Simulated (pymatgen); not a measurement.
# FeS₂ in two crystal structures

FeS₂ is shown here in two structures: orthorhombic Pnnm with a = 4.440 Å, b = 5.390 Å and c = 3.370 Å, and cubic Pa3̄ with a = 5.418 Å. Both X-ray powder patterns were calculated from the crystal structure from 2° to 35° for Mo Kα radiation (0.7107 Å) (kinematic theory, neutral, spherical atoms, the atoms at rest). Lines under 2 % of the strongest are left out.

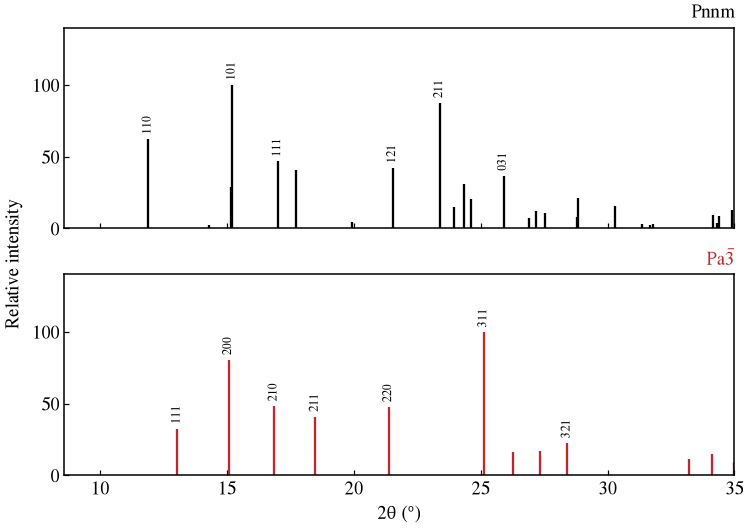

A line at 23.39° (87 %) points to Pnnm: Pa3̄ has none within 0.6° of it. A line at 18.49° (41 %) points to Pa3̄: Pnnm has none within 0.6° of it. The Pnnm form takes 13.4 Å³ an atom, the Pa3̄ form 13.3 Å³. The simulation doesn't tell which of the two is stable.

Measured cost of the runs behind these results (pymatgen, X-ray powder pattern, FeS2): 2 runs, 1.5 to 1.6 s each, on 1 thread of Arm Neoverse V1, shared host.
